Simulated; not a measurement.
Geometry relaxation, with input and output: GaSb (part 1 of 2)

- system: GaSb (F-43m, 2 atoms in the cell)
- method: DFT LDA, scalar-relativistic, plane waves, PAW, no spin polarisation

The structure derives from an entry of the Crystallography Open Database. It belongs to a series of runs on one base structure; here: relaxed at 30 GPa.

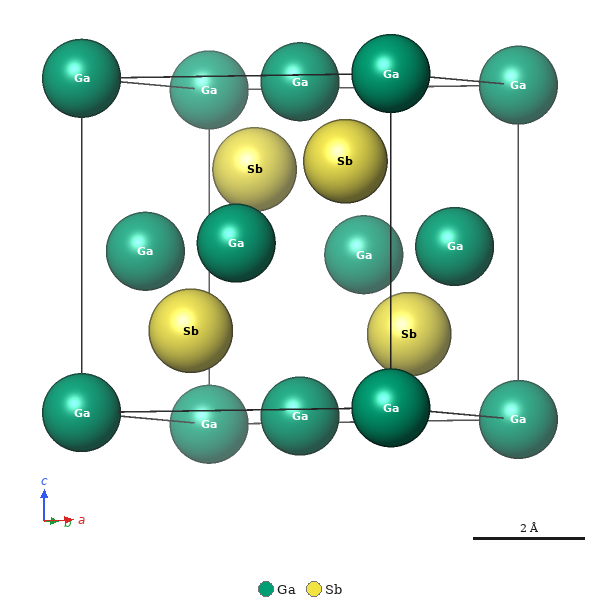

**Figure 1.** The structure as given in the input (spheres-only view of the cell 4 times as large as that of the calculation, set on its symmetry axes, seen at an oblique angle).

### Input
```yaml
crystal:
  lattice:
    - [0.0, 3.0250672251, 3.0250672251]
    - [3.0250672251, 0.0, 3.0250672251]
    - [3.0250672251, 3.0250672251, 0.0]
  atoms:
    - { symbol: Ga, position: [0.0, 0.0, 0.0] }
    - { symbol: Sb, position: [0.75, 0.75, 0.75] }
basis:
  ecutwfc: 420
kpoints:
  mp_grid: { grid: [12, 12, 12] }
hamiltonian:
  xc: lda
scf:
  occupations: { method: fermi_dirac, width: 0.15 }
output:
  forces: true
  stress: true
  eigenvalues: true
  write_density: true
  write_potential: true
  elf: true
  volumetric_format: npy
relax:
  adjacent_minimum: "off"
  f_tol: 0.001
  max_steps: 60
  cell: { stress_tol: 0.02, p_target: 30.0 }
```

Launched with:
```bash
dft run input.yaml --threads 1 --pin off --max-ram 3072MiB --backend cpu --events-out ev --progress --plain --runs-dir out
```

### Output
```
Engine: dft, aarch64-unknown-linux-gnu
Pseudopotentials: kind: paw
Pseudopotential: Ga, paw, valence charge 13, recommended cutoff 420 eV (normal), Ga.paw
Pseudopotential: Sb, paw, valence charge 15, recommended cutoff 420 eV (normal), Sb.paw
Functional definition: SPW92
  exchange = slater_x
  correlation = pw_c
Crystal: 2 atoms, lattice volume = 55.365 Å³
Basis set: ecut = 420 eV, 1067 PW (Γ)
Bands: 18, of which v1, the nominal top of the filled ones, is band 14 counted from 1 (13 counted from 0)
Symmetry: 24 space group operations
Space group: F-43m (ITA 216), of the structure as read, at distance tolerance 3.8e-5 Å
k-points: 72 of 1728 (time reversal used)
Non-local potential: Ga, projectors of the file, l = 0: 2, l = 1: 2, l = 2: 3, l = 3: 1
Non-local potential: Sb, projectors of the file, l = 0: 2, l = 1: 2, l = 2: 2, l = 3: 2
PAW form: soft (Blöchl's): semilocal exchange-correlation on the pseudo side does not see the compensation charge
PAW frozen core: Ga, regenerated for the run's functional, and the local potential with it (the file was generated under x = pbe(κ = 0.804, μ = 0.2195149727645171), c = pbe(β = 0.06672455060314922))
PAW frozen core: Sb, regenerated for the run's functional, and the local potential with it (the file was generated under x = pbe(κ = 0.804, μ = 0.2195149727645171), c = pbe(β = 0.06672455060314922))
PAW one-centre angular grid: Ga, 590 points (default); XC on 64 Gauss nodes
PAW one-centre angular grid: Sb, 590 points (default); XC on 64 Gauss nodes
Initial density: superposition of atomic densities (neutral atoms: chi_scale 0, normalization atom), corrected by the library's trained network
Initial wavefunctions: pseudopotential atomic-orbital guess
Functional: x = slater, c = lda
SCF iter   1: F=—  HF=-10043.059265 eV  |F-HF|=—  |Δ(HF+E_count)|=         —  Δρ=5.80e-3  dr2=8.79e-3  ethr=1.77e-3  ⟨swp⟩=5.2  Hψ=6477  notcnv=0
preconditioner: auto → Kerker (q_TF=auto, 2.435 Å⁻¹)  [metal: Δε(μ)=0.292 eV  Ē_g=14.729 eV  σ=0.150 eV  W_gap=0.45  n_scr=14 (ndim 8)  ℏωp=21.2 eV  f_vac=0.084  D(μ)=0.07/eV (n_scr^D=0)]
SCF iter   2: F=—  HF=-10043.055855 eV  |F-HF|=—  |Δ(HF+E_count)|=   3.41e-3  Δρ=3.36e-3  dr2=3.34e-3  ethr=3.14e-5  ⟨swp⟩=1.9  Hψ=2240  notcnv=0
SCF iter   3: F=—  HF=-10043.055262 eV  |F-HF|=—  |Δ(HF+E_count)|=   5.93e-4  Δρ=5.64e-4  dr2=1.62e-4  ethr=1.19e-5  ⟨swp⟩=2.1  Hψ=2302  notcnv=0
SCF iter   4: F=—  HF=-10043.055226 eV  |F-HF|=—  |Δ(HF+E_count)|=   3.68e-5  Δρ=2.74e-4  dr2=6.61e-5  ethr=5.78e-7  ⟨swp⟩=2.0  Hψ=2307  notcnv=0
SCF iter   5: F=—  HF=-10043.055228 eV  |F-HF|=—  |Δ(HF+E_count)|=   2.83e-6  Δρ=1.88e-4  dr2=2.34e-5  ethr=2.36e-7  ⟨swp⟩=2.0  Hψ=1661  notcnv=0
SCF iter   6: F=—  HF=-10043.055228 eV  |F-HF|=—  |Δ(HF+E_count)|=   5.44e-8  Δρ=5.21e-5  dr2=3.29e-6  ethr=8.34e-8  ⟨swp⟩=2.1  Hψ=2044  notcnv=0
SCF iter   7: F=—  HF=-10043.055229 eV  |F-HF|=—  |Δ(HF+E_count)|=   3.57e-7  Δρ=3.68e-5  dr2=6.49e-7  ethr=1.18e-8  ⟨swp⟩=2.6  Hψ=2434  notcnv=0
SCF iter   8: F=-10043.055229 eV  HF=-10043.055229 eV  |F-HF|=3.67e-10  |Δ(HF+E_count)|=   2.82e-7  Δρ=3.91e-6  dr2=1.12e-8  ethr=3.57e-10  ⟨swp⟩=7.0  Hψ=8953  notcnv=0
SCF 1 converged in 8 iterations: F = -10043.055229 eV  dr2 = 1.12e-8
  greatest PAW one-centre occupation: 0.998 electrons in one spin orbital (limit 2), on the Sb atom at site 1 (counted from 0), in its partial waves of l = 2
relax step   1: F+E_penalty+E_count = -10043.05522853 eV  Δ(F+E_penalty+E_count) = +0.000e0 eV  max|allowed force component| = 1.850e-16 eV/Å  Δτ_max = 0.0000 Å  P = -0.000 GPa  Ω = 55.365 Å³  (8 SCF iters, dr2 threshold 1.00e-7 eV, accepted)
Crystal: 2 atoms, lattice volume = 47.656 Å³
Basis set: ecut = 420 eV, 941 PW (Γ)
Initial density: handed on by an earlier stage of this run
Initial wavefunctions: those handed on with the density
iter 1 solved again at ethr=7.44e-5 eV; its pass at ethr=3.10e-3 eV (dr2=2.08e-2 eV) is discarded
SCF iter   1: F=—  HF=-10042.816603 eV  |F-HF|=—  |Δ(HF+E_count)|=         —  Δρ=6.29e-3  dr2=2.11e-2  ethr=7.44e-5  ⟨swp⟩=1.0  Hψ=7834  notcnv=0
preconditioner: auto → none  [insulator: Δε(μ)=0.546 eV  Ē_g=15.464 eV  σ=0.150 eV  W_gap=0.71  n_scr=14 (ndim 8)  ℏωp=22.8 eV  f_vac=0.014  D(μ)=0.05/eV (n_scr^D=0)  ε∞_Penn≈3.2]
SCF iter   2: F=—  HF=-10042.810893 eV  |F-HF|=—  |Δ(HF+E_count)|=   5.71e-3  Δρ=2.69e-3  dr2=3.17e-3  ethr=7.44e-5  ⟨swp⟩=1.1  Hψ=1300  notcnv=0
SCF iter   3: F=—  HF=-10042.810346 eV  |F-HF|=—  |Δ(HF+E_count)|=   5.48e-4  Δρ=5.83e-4  dr2=1.24e-4  ethr=1.13e-5  ⟨swp⟩=2.7  Hψ=1858  notcnv=0
SCF iter   4: F=—  HF=-10042.810284 eV  |F-HF|=—  |Δ(HF+E_count)|=   6.18e-5  Δρ=2.17e-4  dr2=1.52e-5  ethr=4.43e-7  ⟨swp⟩=2.1  Hψ=2023  notcnv=0
SCF iter   5: F=—  HF=-10042.810280 eV  |F-HF|=—  |Δ(HF+E_count)|=   3.44e-6  Δρ=7.21e-5  dr2=1.29e-6  ethr=5.41e-8  ⟨swp⟩=2.0  Hψ=1932  notcnv=0
SCF iter   6: F=-10042.810280 eV  HF=-10042.810280 eV  |F-HF|=1.23e-8  |Δ(HF+E_count)|=   4.38e-8  Δρ=7.30e-6  dr2=1.58e-8  ethr=7.14e-10  ⟨swp⟩=10.1  Hψ=9803  notcnv=0
SCF 2 converged in 6 iterations: F = -10042.810280 eV  dr2 = 1.58e-8
relax step   2: F+E_penalty+E_count = -10042.81028035 eV  Δ(F+E_penalty+E_count) = +2.449e-1 eV  max|allowed force component| = 2.776e-17 eV/Å  Δτ_max = 0.0000 Å  P = +11.840 GPa  Ω = 47.656 Å³  energy of the carried Pulay correction = +1.624e-3 eV  (6 SCF iters, dr2 threshold 2.00e-7 eV, accepted)
Crystal: 2 atoms, lattice volume = 40.698 Å³
Basis set: ecut = 420 eV, 821 PW (Γ)
iter 1 solved again at ethr=9.28e-5 eV; its pass at ethr=3.10e-3 eV (dr2=2.60e-2 eV) is discarded
SCF iter   1: F=—  HF=-10041.865171 eV  |F-HF|=—  |Δ(HF+E_count)|=         —  Δρ=8.65e-3  dr2=2.65e-2  ethr=9.28e-5  ⟨swp⟩=1.0  Hψ=7801  notcnv=0
preconditioner: auto → Kerker (q_TF=auto, 2.563 Å⁻¹)  [metal: Δε(μ)=0.169 eV  Ē_g=22.641 eV  σ=0.150 eV  W_gap=0.26  n_scr=14 (ndim 8)  ℏωp=30.8 eV  f_vac=0.002  D(μ)=0.09/eV (n_scr^D=0)]
SCF iter   2: F=—  HF=-10041.859702 eV  |F-HF|=—  |Δ(HF+E_count)|=   5.47e-3  Δρ=5.33e-3  dr2=1.22e-2  ethr=9.28e-5  ⟨swp⟩=1.0  Hψ=1296  notcnv=0
SCF iter   3: F=—  HF=-10041.856369 eV  |F-HF|=—  |Δ(HF+E_count)|=   3.33e-3  Δρ=1.15e-3  dr2=8.16e-4  ethr=4.34e-5  ⟨swp⟩=2.2  Hψ=1464  notcnv=0
SCF iter   4: F=—  HF=-10041.856268 eV  |F-HF|=—  |Δ(HF+E_count)|=   1.01e-4  Δρ=2.74e-4  dr2=3.61e-5  ethr=2.91e-6  ⟨swp⟩=2.0  Hψ=1567  notcnv=0
SCF iter   5: F=—  HF=-10041.856274 eV  |F-HF|=—  |Δ(HF+E_count)|=   5.99e-6  Δρ=1.23e-4  dr2=2.26e-6  ethr=1.29e-7  ⟨swp⟩=2.5  Hψ=2197  notcnv=0
SCF iter   6: F=—  HF=-10041.856274 eV  |F-HF|=—  |Δ(HF+E_count)|=   2.61e-7  Δρ=3.37e-5  dr2=2.50e-7  ethr=8.06e-9  ⟨swp⟩=2.0  Hψ=2317  notcnv=0
SCF iter   7: F=—  HF=-10041.856274 eV  |F-HF|=—  |Δ(HF+E_count)|=   2.02e-7  Δρ=1.72e-5  dr2=9.69e-8  ethr=7.14e-10  ⟨swp⟩=10.0  Hψ=10981  notcnv=0
SCF iter   8: F=-10041.856274 eV  HF=-10041.856274 eV  |F-HF|=2.13e-8  |Δ(HF+E_count)|=   9.73e-8  Δρ=4.61e-6  dr2=9.10e-9  ethr=3.46e-10  ⟨swp⟩=9.2  Hψ=8853  notcnv=0
SCF 3 converged in 8 iterations: F = -10041.856274 eV  dr2 = 9.10e-9
relax step   3: F+E_penalty+E_count = -10041.85627382 eV  Δ(F+E_penalty+E_count) = +9.540e-1 eV  max|allowed force component| = 4.626e-17 eV/Å  Δτ_max = 0.0000 Å  P = +35.055 GPa  Ω = 40.698 Å³  energy of the carried Pulay correction = +3.315e-3 eV  (8 SCF iters, dr2 threshold 2.00e-7 eV, accepted)
Crystal: 2 atoms, lattice volume = 42.019 Å³
Basis set: ecut = 420 eV, 869 PW (Γ)
iter 1 solved again at ethr=4.61e-6 eV; its pass at ethr=3.10e-3 eV (dr2=1.29e-3 eV) is discarded
SCF iter   1: F=—  HF=-10042.120549 eV  |F-HF|=—  |Δ(HF+E_count)|=         —  Δρ=1.97e-3  dr2=1.32e-3  ethr=4.61e-6  ⟨swp⟩=2.1  Hψ=8219  notcnv=0
preconditioner: auto → Kerker (q_TF=auto, 2.550 Å⁻¹)  [metal: Δε(μ)=0.207 eV  Ē_g=22.487 eV  σ=0.150 eV  W_gap=0.32  n_scr=14 (ndim 8)  ℏωp=30.3 eV  f_vac=0.020  D(μ)=0.09/eV (n_scr^D=0)]
SCF iter   2: F=—  HF=-10042.120276 eV  |F-HF|=—  |Δ(HF+E_count)|=   2.73e-4  Δρ=1.20e-3  dr2=5.97e-4  ethr=4.61e-6  ⟨swp⟩=1.0  Hψ=1296  notcnv=0
SCF iter   3: F=—  HF=-10042.120132 eV  |F-HF|=—  |Δ(HF+E_count)|=   1.44e-4  Δρ=2.70e-4  dr2=4.19e-5  ethr=2.13e-6  ⟨swp⟩=2.6  Hψ=1811  notcnv=0
SCF iter   4: F=—  HF=-10042.120133 eV  |F-HF|=—  |Δ(HF+E_count)|=   1.20e-6  Δρ=7.36e-5  dr2=4.02e-6  ethr=1.50e-7  ⟨swp⟩=2.6  Hψ=1962  notcnv=0
SCF iter   5: F=—  HF=-10042.120131 eV  |F-HF|=—  |Δ(HF+E_count)|=   1.88e-6  Δρ=7.14e-5  dr2=8.83e-7  ethr=1.44e-8  ⟨swp⟩=2.0  Hψ=1945  notcnv=0
SCF iter   6: F=-10042.120131 eV  HF=-10042.120131 eV  |F-HF|=8.54e-8  |Δ(HF+E_count)|=   3.35e-8  Δρ=1.68e-5  dr2=1.01e-7  ethr=7.14e-10  ⟨swp⟩=9.9  Hψ=10835  notcnv=0
SCF 4 converged in 6 iterations: F = -10042.120131 eV  dr2 = 1.01e-7
relax step   4: F+E_penalty+E_count = -10042.12013127 eV  Δ(F+E_penalty+E_count) = -2.639e-1 eV  max|allowed force component| = 3.701e-17 eV/Å  Δτ_max = 0.0000 Å  P = +29.206 GPa  Ω = 42.019 Å³  energy of the carried Pulay correction = +2.976e-3 eV  (6 SCF iters, dr2 threshold 2.00e-7 eV, accepted)
Crystal: 2 atoms, lattice volume = 41.834 Å³
iter 1 solved again at ethr=7.90e-8 eV; its pass at ethr=3.10e-3 eV (dr2=2.21e-5 eV) is discarded
SCF iter   1: F=—  HF=-10042.086169 eV  |F-HF|=—  |Δ(HF+E_count)|=         —  Δρ=2.75e-4  dr2=2.49e-5  ethr=7.90e-8  ⟨swp⟩=3.4  Hψ=7970  notcnv=0
preconditioner: auto → Kerker (q_TF=auto, 2.552 Å⁻¹)  [metal: Δε(μ)=0.203 eV  Ē_g=22.501 eV  σ=0.150 eV  W_gap=0.32  n_scr=14 (ndim 8)  ℏωp=30.4 eV  f_vac=0.016  D(μ)=0.09/eV (n_scr^D=0)]
SCF iter   2: F=—  HF=-10042.086164 eV  |F-HF|=—  |Δ(HF+E_count)|=   5.39e-6  Δρ=1.60e-4  dr2=1.06e-5  ethr=7.90e-8  ⟨swp⟩=1.0  Hψ=1296  notcnv=0
SCF iter   3: F=—  HF=-10042.086161 eV  |F-HF|=—  |Δ(HF+E_count)|=   2.64e-6  Δρ=3.25e-5  dr2=7.59e-7  ethr=3.80e-8  ⟨swp⟩=3.0  Hψ=2034  notcnv=0
SCF iter   4: F=—  HF=-10042.086161 eV  |F-HF|=—  |Δ(HF+E_count)|=   7.34e-8  Δρ=3.15e-5  dr2=4.14e-7  ethr=7.14e-10  ⟨swp⟩=10.1  Hψ=11118  notcnv=0
SCF iter   5: F=-10042.086161 eV  HF=-10042.086161 eV  |F-HF|=3.79e-9  |Δ(HF+E_count)|=   1.77e-7  Δρ=7.47e-6  dr2=2.07e-8  ethr=7.14e-10  ⟨swp⟩=6.7  Hψ=8358  notcnv=0
SCF 5 converged in 5 iterations: F = -10042.086161 eV  dr2 = 2.07e-8
relax step   5: F+E_penalty+E_count = -10042.08616105 eV  Δ(F+E_penalty+E_count) = +3.397e-2 eV  max|allowed force component| = 4.626e-17 eV/Å  Δτ_max = 0.0000 Å  P = +29.972 GPa  Ω = 41.834 Å³  energy of the carried Pulay correction = +3.023e-3 eV  (5 SCF iters, dr2 threshold 2.00e-7 eV, accepted)
Crystal: 2 atoms, lattice volume = 41.828 Å³
iter 1 solved again at ethr=2.95e-10 eV; its pass at ethr=3.10e-3 eV (dr2=8.26e-8 eV) is discarded
SCF iter   1: F=—  HF=-10042.084915 eV  |F-HF|=—  |Δ(HF+E_count)|=         —  Δρ=1.33e-5  dr2=7.37e-8  ethr=2.95e-10  ⟨swp⟩=2.0  Hψ=7361  notcnv=0
preconditioner: auto → Kerker (q_TF=auto, 2.552 Å⁻¹)  [metal: Δε(μ)=0.202 eV  Ē_g=22.504 eV  σ=0.150 eV  W_gap=0.31  n_scr=14 (ndim 8)  ℏωp=30.4 eV  f_vac=0.016  D(μ)=0.09/eV (n_scr^D=0)]
SCF iter   2: F=—  HF=-10042.084915 eV  |F-HF|=—  |Δ(HF+E_count)|=   1.48e-9  Δρ=8.52e-6  dr2=3.92e-8  ethr=2.63e-10  ⟨swp⟩=1.0  Hψ=1296  notcnv=0
SCF iter   3: F=—  HF=-10042.084915 eV  |F-HF|=—  |Δ(HF+E_count)|=   1.14e-9  Δρ=2.14e-6  dr2=2.55e-9  ethr=1.40e-10  ⟨swp⟩=2.0  Hψ=1584  notcnv=0
SCF iter   4: F=-10042.084915 eV  HF=-10042.084915 eV  |F-HF|=4.95e-10  |Δ(HF+E_count)|=   1.05e-9  Δρ=1.67e-6  dr2=1.16e-9  ethr=6.93e-12  ⟨swp⟩=7.0  Hψ=6809  notcnv=0
SCF 6 converged in 4 iterations: F = -10042.084915 eV  dr2 = 1.16e-9
relax step   6: F+E_penalty+E_count = -10042.08491466 eV  Δ(F+E_penalty+E_count) = +1.246e-3 eV  max|allowed force component| = 4.626e-17 eV/Å  Δτ_max = 0.0000 Å  P = +30.000 GPa  Ω = 41.828 Å³  energy of the carried Pulay correction = +3.024e-3 eV  (4 SCF iters, dr2 threshold 1.94e-9 eV, accepted)
Initial wavefunctions: pseudopotential atomic-orbital guess (no wavefunctions were taken with the density)
iter 1 solved again at ethr=6.05e-8 eV; its pass at ethr=3.10e-3 eV (dr2=1.69e-5 eV) is discarded
SCF iter   1: F=—  HF=-10042.082723 eV  |F-HF|=—  |Δ(HF+E_count)|=         —  Δρ=2.26e-4  dr2=4.17e-6  ethr=6.05e-8  ⟨swp⟩=3.1  Hψ=9902  notcnv=0
SCF iter   2: F=—  HF=-10042.082726 eV  |F-HF|=—  |Δ(HF+E_count)|=   3.35e-6  Δρ=1.69e-4  dr2=4.29e-6  ethr=1.49e-8  ⟨swp⟩=2.0  Hψ=1823  notcnv=0
SCF iter   3: F=—  HF=-10042.082720 eV  |F-HF|=—  |Δ(HF+E_count)|=   6.70e-6  Δρ=3.65e-5  dr2=1.49e-7  ethr=1.49e-8  ⟨swp⟩=2.0  Hψ=1730  notcnv=0
SCF iter   4: F=—  HF=-10042.082723 eV  |F-HF|=—  |Δ(HF+E_count)|=   2.96e-6  Δρ=8.41e-6  dr2=2.99e-8  ethr=5.32e-10  ⟨swp⟩=2.0  Hψ=1947  notcnv=0
SCF iter   5: F=—  HF=-10042.082723 eV  |F-HF|=—  |Δ(HF+E_count)|=   3.24e-8  Δρ=2.10e-6  dr2=1.46e-9  ethr=1.07e-10  ⟨swp⟩=2.0  Hψ=1944  notcnv=0
SCF iter   6: F=—  HF=-10042.082723 eV  |F-HF|=—  |Δ(HF+E_count)|=  2.73e-11  Δρ=4.22e-7  dr2=6.93e-11  ethr=5.21e-12  ⟨swp⟩=2.0  Hψ=2309  notcnv=0
SCF iter   7: F=—  HF=-10042.082723 eV  |F-HF|=—  |Δ(HF+E_count)|=  1.09e-11  Δρ=1.35e-7  dr2=1.14e-11  ethr=1.00e-12  ⟨swp⟩=1.0  Hψ=1296  notcnv=0
SCF iter   8: F=-10042.082723 eV  HF=-10042.082723 eV  |F-HF|=1.82e-12  |Δ(HF+E_count)|=    0.00e0  Δρ=3.84e-8  dr2=1.09e-12  ethr=1.00e-12  ⟨swp⟩=5.2  Hψ=5167  notcnv=0
SCF 7 converged in 8 iterations: F = -10042.082723 eV  dr2 = 1.09e-12
relax step   7: F+E_penalty+E_count = -10042.08272273 eV  Δ(F+E_penalty+E_count) = +2.192e-3 eV  max|allowed force component| = 3.701e-17 eV/Å  Δτ_max = 0.0000 Å  P = +29.970 GPa  Ω = 41.828 Å³  stress off target by 2.98e-2 GPa  SCF on the basis re-selected at this cell (its energy is not comparable with the rows above)  (8 SCF iters)
basis re-selected at this cell: Δ(F+E_penalty+E_count) = +2.192e-3 eV, ΔP = -0.030 GPa vs the last step (what re-selecting the basis moved, of the pressure what is left beyond the Pulay correction that the steps carried, after the strain that the cell walked since its last selection, with what the two solves' SCF thresholds leave and, on support functions, any second-order correction that the steps lacked; it is no measure of the basis error at this ecutwfc). The dense FFT grid was sized anew with the basis: this SCF ran on 27×27×27 points, the steps before it on 30×30×30, so part of this shift can come from that change (see relax.cell in the input reference). This SCF's stress stands 2.98e-2 GPa from its target on what of the cell is left free (relax.cell.stress_tol is 2.00e-2 GPa) and its largest allowed force component is 3.70e-17 eV/Å (relax.f_tol is 1.00e-3 eV/Å): not within both, so this SCF does not close the relaxation
Crystal: 2 atoms, lattice volume = 41.821 Å³
iter 1 solved again at ethr=1.19e-10 eV; its pass at ethr=3.10e-3 eV (dr2=3.32e-8 eV) is discarded
SCF iter   1: F=—  HF=-10042.081394 eV  |F-HF|=—  |Δ(HF+E_count)|=         —  Δρ=1.03e-5  dr2=3.60e-8  ethr=1.19e-10  ⟨swp⟩=3.2  Hψ=7881  notcnv=0
SCF iter   2: F=—  HF=-10042.081394 eV  |F-HF|=—  |Δ(HF+E_count)|=   7.49e-9  Δρ=6.10e-6  dr2=1.59e-8  ethr=1.19e-10  ⟨swp⟩=1.0  Hψ=1296  notcnv=0
SCF iter   3: F=-10042.081394 eV  HF=-10042.081394 eV  |F-HF|=4.38e-10  |Δ(HF+E_count)|=   3.88e-9  Δρ=1.23e-6  dr2=1.11e-9  ethr=7.93e-12  ⟨swp⟩=5.8  Hψ=7298  notcnv=0
SCF 8 converged in 3 iterations: F = -10042.081394 eV  dr2 = 1.11e-9
relax step   8: F+E_penalty+E_count = -10042.08139439 eV  Δ(F+E_penalty+E_count) = +1.328e-3 eV  max|allowed force component| = 6.476e-17 eV/Å  Δτ_max = 0.0000 Å  P = +30.000 GPa  Ω = 41.821 Å³  energy of the carried Pulay correction = +2.168e-6 eV  (3 SCF iters, dr2 threshold 2.22e-9 eV, accepted)
iter 1 solved again at ethr=5.40e-8 eV; its pass at ethr=3.10e-3 eV (dr2=1.51e-5 eV) is discarded
SCF iter   1: F=—  HF=-10042.081391 eV  |F-HF|=—  |Δ(HF+E_count)|=         —  Δρ=1.19e-6  dr2=8.47e-10  ethr=5.40e-8  ⟨swp⟩=3.2  Hψ=10007  notcnv=0
eigensolver tolerance schedule: the retry pair's looser diagonalisation over-reported the residual by 17833.76 of it (diagonalisation noise at 0.45 of the residual, at the tolerance the schedule requests for it); recorded, not acted on — ethr = c·dr2/N_el stays at c = 1.0e-1
preconditioner: auto → Kerker (q_TF=auto, 2.552 Å⁻¹)  [metal: Δε(μ)=0.201 eV  Ē_g=22.504 eV  σ=0.150 eV  W_gap=0.31  n_scr=14 (ndim 8)  ℏωp=30.4 eV  f_vac=0.016  D(μ)=0.09/eV (n_scr^D=0)]
SCF iter   2: F=—  HF=-10042.081394 eV  |F-HF|=—  |Δ(HF+E_count)|=   3.06e-6  Δρ=1.20e-6  dr2=8.57e-10  ethr=3.03e-12  ⟨swp⟩=3.4  Hψ=3147  notcnv=0
SCF iter   3: F=—  HF=-10042.081394 eV  |F-HF|=—  |Δ(HF+E_count)|=  8.55e-11  Δρ=6.69e-7  dr2=3.63e-10  ethr=3.03e-12  ⟨swp⟩=1.9  Hψ=1813  notcnv=0
SCF iter   4: F=—  HF=-10042.081394 eV  |F-HF|=—  |Δ(HF+E_count)|=  4.55e-11  Δρ=4.05e-7  dr2=3.00e-11  ethr=1.30e-12  ⟨swp⟩=2.0  Hψ=1610  notcnv=0
SCF iter   5: F=—  HF=-10042.081394 eV  |F-HF|=—  |Δ(HF+E_count)|=  7.28e-12  Δρ=1.67e-7  dr2=4.48e-12  ethr=1.00e-12  ⟨swp⟩=1.0  Hψ=1296  notcnv=0
SCF iter   6: F=-10042.081394 eV  HF=-10042.081394 eV  |F-HF|=0.00e0  |Δ(HF+E_count)|=  3.64e-12  Δρ=3.85e-8  dr2=4.74e-13  ethr=1.00e-12  ⟨swp⟩=5.0  Hψ=5149  notcnv=0
SCF 9 converged in 6 iterations: F = -10042.081394 eV  dr2 = 4.74e-13
relax step   9: F+E_penalty+E_count = -10042.08139362 eV  Δ(F+E_penalty+E_count) = +7.631e-7 eV  max|allowed force component| = 2.197e-17 eV/Å  Δτ_max = 0.0000 Å  P = +30.000 GPa  Ω = 41.821 Å³  stress off target by 2.38e-5 GPa  SCF on the basis re-selected at this cell (its energy is not comparable with the rows above)  (6 SCF iters)
```

Timing: the LDA cell relaxation behind this (2 atoms in its input) took 69 s (wall time) on one thread of Arm Neoverse V1, with a peak memory of 0.39 GiB. The host was shared, so the time is rough. The program was a development build.
